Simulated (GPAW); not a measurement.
# Energy-loss spectra of InP at finite momentum

What would EELS show for InP at finite q? The cell comes from an older database entry, whose edges can differ from later determinations, mostly by under a per cent.

Calculated with GPAW 26.7.0; DFT, PBE, plane-wave PAW (GPAW data sets), scalar-relativistic, RPA, finite momentum transfer.

The database entry behind the starting cell differs from later determinations by our own check (0.1 to 0.3 % short, probably kX units), so it need not match the best structure at ambient conditions.

## 1. Set-up

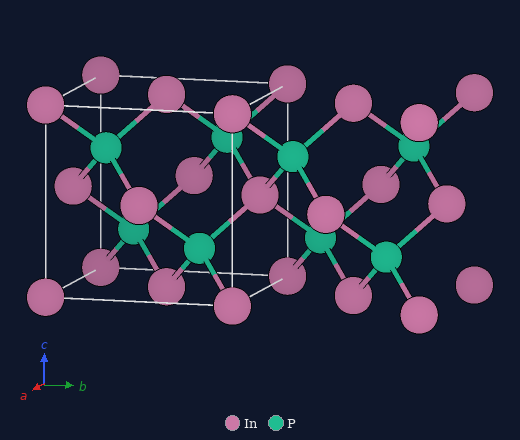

The starting structure, seen slightly off an axis (indium pink, phosphorus teal). 1×2×1 cells are drawn. This picture shows the conventional cell, with its axes. Bonds to atoms that aren't drawn are left out. Some periodic images of atoms are drawn too.

## 2. Ground state

First the ground state: is it a metal or has it a gap?

This step: DFT, PBE, plane-wave PAW (GPAW data sets), scalar-relativistic, ground state (GPAW 26.7.0).

gs.py

```python
from ase import Atoms
from ase.dft.bandgap import bandgap
from gpaw import GPAW, PW, FermiDirac

atoms = Atoms(['In', 'P'],
              cell=[[0.000000000000, 2.930500000000, 2.930500000000],
                    [2.930500000000, 0.000000000000, 2.930500000000],
                    [2.930500000000, 2.930500000000, 0.000000000000]],
              scaled_positions=[[0.000000000000, 0.000000000000, 0.000000000000],
                                [0.750000000000, 0.750000000000, 0.750000000000]],
              pbc=[True, True, True])
atoms.calc = GPAW(mode=PW(500), xc='PBE', kpts={'size': (7, 7, 7), 'gamma': True},
                  occupations=FermiDirac(0.05), maxiter=150, txt='gs.txt')
print('energy (eV)', atoms.get_potential_energy())
print('Fermi level (eV)', atoms.calc.get_fermi_level())
print('valence electrons', atoms.calc.get_number_of_electrons())
print('gap (eV)', bandgap(atoms.calc, output=None)[0])
print('direct gap (eV)', bandgap(atoms.calc, direct=True, output=None)[0])
atoms.calc.write('gs.gpw')
```

On the command line:

```
> OMP_NUM_THREADS=1 python gs.py
```

Numbers of over 12 decimals in the logs are rounded to 6 here.

Log:

```text
__  _  _
 | _ |_)|_||  |
 |__||  | ||/\| - 26.7.0

Versions:
  Python: 3.12.14
  ASE:    3.29.0
  Numpy:  2.5.5
  Scipy:  1.18.1
  Libxc:  7.0.0

Input parameters:
  mode=PW(ecut=500.0),
  kpts=MonkhorstPack(size=(7, 7, 7), gamma=True),
  maxiter=150,
  occupations=Occupations(name='fermi-dirac', width=0.05, fixmagmom=False),
  xc=XC(name='PBE')

Diagonalizing LCAO Hamiltonian
Converting LCAO to pw mode

[...]
|          1 |        -9.181 |     2.000 |
|          2 |        -9.181 |     2.000 |
[...]
|         11 |         8.983 |     0.000 |
|         12 |         8.983 |     0.000 |

Gap: 0.709 eV
Transition (v -> c):
  (s=0, k=0, n=8, [0.00, 0.00, 0.00]) -> (s=0, k=0, n=9, [0.00, 0.00, 0.00])
No difference between direct/indirect transitions

--- standard output ---
energy (eV) -8.593269
Fermi level (eV) 5.303235
valence electrons 18.0
gap (eV) 0.709453
direct gap (eV) 0.709453
[key lines of the parts left out:]
Converged in 9 steps
Free energy:      -8.593273
dipole moment: (-16.909770, -16.909770, -16.909770)  # |e|*Ang
```

The job ended after 8.8 s (1 thread of Arm Neoverse V1, shared host; peak memory 0.14 GiB).

Numbers from this step:

* energy: -8.593 eV
* Fermi energy: 5.303 eV
* gap on the k-mesh: 0.7095 eV
* direct gap on the mesh: 0.7095 eV
* electrons: 18

There is a gap, 0.71 eV on this mesh (points off the mesh can give less).

## 3. Bands for the response

At the fixed density, many empty bands are solved on the mesh of the response, since the spectrum sums over them.

This step: DFT, PBE, plane-wave PAW (GPAW data sets), scalar-relativistic, bands at fixed density (GPAW 26.7.0).

nscf.py

```python
from ase.dft.bandgap import bandgap
from gpaw import GPAW, FermiDirac

calc = GPAW('gs.gpw').fixed_density(kpts={'size': (10, 10, 10), 'gamma': True}, nbands=41, convergence={'bands': 35},
                                    occupations=FermiDirac(0.001), txt='nscf.txt')
print('gap (eV)', bandgap(calc, output=None)[0])
print('direct gap (eV)', bandgap(calc, direct=True, output=None)[0])
print('top band over the Fermi level (eV)', min(calc.get_eigenvalues(kpt=k)[34] for k in range(len(calc.get_ibz_k_points()))) - calc.get_fermi_level())
calc.write('full.gpw', mode='all')
```

On the command line:

```
> OMP_NUM_THREADS=1 python nscf.py
```

Log:

```text
Diagonalizing LCAO Hamiltonian
Converting LCAO to pw mode
convergence criteria:
- Maximum integral of absolute [eigenst]ate change: 4e-08 eV^2 / valence electron
maximum number of iterations: 150

SCF iterations
|iter     |      energy | eigst |  dens |
|iter:   1||             | +3.56 |       |
|iter:   2||             | +2.03 |       |
|iter:   3||             | +1.02 |       |
[...]
|iter:  14||             | -6.68 |       |
|iter:  15||             | -7.22 |       |
|iter:  16||             | -7.78c|       |
SCF steps: 16
  __  _  _
 | _ |_)|_||  |
 |__||  | ||/\| - 26.7.0

Versions:
  Python: 3.12.14
  ASE:    3.29.0
  Numpy:  2.5.5
  Scipy:  1.18.1
  Libxc:  7.0.0

Input parameters:
  mode=PW(ecut=500.0),
  convergence={'bands': 35},
  gpts=array([24, 24, 24]),
  kpts=MonkhorstPack(size=(10, 10, 10), gamma=True),
  maxiter=150,
  nbands=41,
  occupations=Occupations(name='fermi-dirac', width=0.001, fixmagmom=False),
  parallel={},
  xc=XC(name='PBE')

--- standard output ---
gap (eV) 0.709453
direct gap (eV) 0.709453
top band over the Fermi level (eV) 29.581225
```

Run time: 87 s. Hardware: 1 thread; peak memory 0.2 GiB.

## 4. Loss at finite momentum

The inverse dielectric function at finite momentum is what electrons and inelastic X-rays measure.

This step: DFT, PBE, plane-wave PAW (GPAW data sets), scalar-relativistic, RPA, finite momentum transfer (GPAW 26.7.0).

eels.py

```python
import numpy as np
from gpaw.response.df import DielectricFunction

df = DielectricFunction('full.gpw', frequencies={'type': 'nonlinear', 'domega0': 0.03, 'omega2': 8},
                        ecut=60,
                        eta=0.15,
                        nbands=35,
                        txt='df.txt')
for i, q_c in enumerate([[0.1000000000, 0.0000000000, 0.0000000000], [0.2000000000, 0.0000000000, 0.0000000000], [0.5000000000, 0.0000000000, 0.0000000000]]):
    df.get_eels_spectrum(xc='RPA', q_c=np.array(q_c), filename=f'eels_{i}.csv')
```

On the command line:

```
> OMP_NUM_THREADS=1 python eels.py
```

Log:

```text
Using integrator: PointIntegrator
NonLinearFrequencyDescriptor(from 0.000 to 49.084 eV, 463 points)
Nonperiodic BCs:  [False False False]
Using integrator: PointIntegrator
NonLinearFrequencyDescriptor(from 0.000 to 49.084 eV, 463 points)
Nonperiodic BCs:  [False False False]

Calculating chi0 body with:
    Ground state adapter containing:
    Number of spins: 1
    Number of kpoints: 1000
    Number of irreducible kpoints: 47
    Number of completely occupied states: 9
    Number of partially occupied states: 9

    Linear response parametrization:
    q_c: [0.1, 0.0, 0.0]
    Number of frequency points: 463
    Planewave cutoff: 60.0
    Number of bands: 35
    Number of planewaves: 59
    Broadening (eta): 0.15

Integrating chi0 body.

Symmetries of q_c:
    Direct symmetries (Uq -> q): 6
    Indirect symmetries (TUq -> q): 0
In total 6 allowed symmetries.

220 groups of equivalent kpoints. 78.0% reduction.

Integral kind: spectral function
```

The job ended after 46 s (1 thread; peak memory 0.3 GiB).

Read-outs, printed or worked out from the files:

- centre of weight of the strongest loss peak in the window: 14.33 eV

The loss function −Im 1/ε(q,E) has structure finer than the step of the table below, so its rows give means over 2 eV, whole bins alone (the curve runs from 0 to 29.5 eV). Peaks (eV: height): q = 0.19 Å⁻¹ 14.6: 2.54; q = 0.37 Å⁻¹ 14.7: 2.24; q = 0.93 Å⁻¹ 17.6: 1.36, 19.9: 1.30.

The momentum lies along (-0.58, 0.58, 0.58); shown as far as the bands summed reach, 29 eV; sum at mesh points, not converged in k. Loss function −Im 1/ε(q,E) against energy loss; means over each step:

```csv
energy loss (eV),q = 0.19 Å⁻¹,q = 0.37 Å⁻¹,q = 0.93 Å⁻¹
2,0.0180,0.00836,0.00344
4,0.0620,0.0572,0.0259
6,0.127,0.112,0.0778
8,0.241,0.221,0.160
10,0.432,0.423,0.263
12,1.03,0.865,0.411
14,2.22,1.86,0.671
16,1.46,1.60,1.07
18,1.11,1.20,1.22
20,0.892,0.950,1.20
22,0.585,0.612,0.942
24,0.420,0.430,0.598
26,0.402,0.393,0.499
28,0.321,0.323,0.398
```

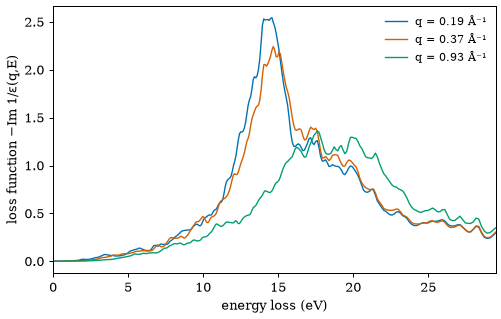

Loss function −Im 1/ε(q,E), plotted against energy loss.

## 5. Outcome

* centre of weight of the strongest loss peak in the window (loss at finite momentum, q = 0.19 per Å): 14.3 eV

In words: At q = 0.19 Å⁻¹ the loss function has distinct maxima near 14.5 eV and 17.1 eV. Heights and fine structure depend on the k-mesh and the broadening typed. The window ends at 29 eV, and stronger loss can lie above it. Excitons are missing, and the PBE gap sets the onset of loss too low as a rule.

[Machine, clock and banner lines and Python warnings are left out of the logs.]

[Logs are printed without paths, hosts, clocks, repeated set-up lines and the standing remarks that a program may print on its own settings, such as how far it seeks lower states.]

[Hosts, paths, dates, database ids (printed as entryN), source tags and the programs' standing remarks are cut or masked in the printed files.]
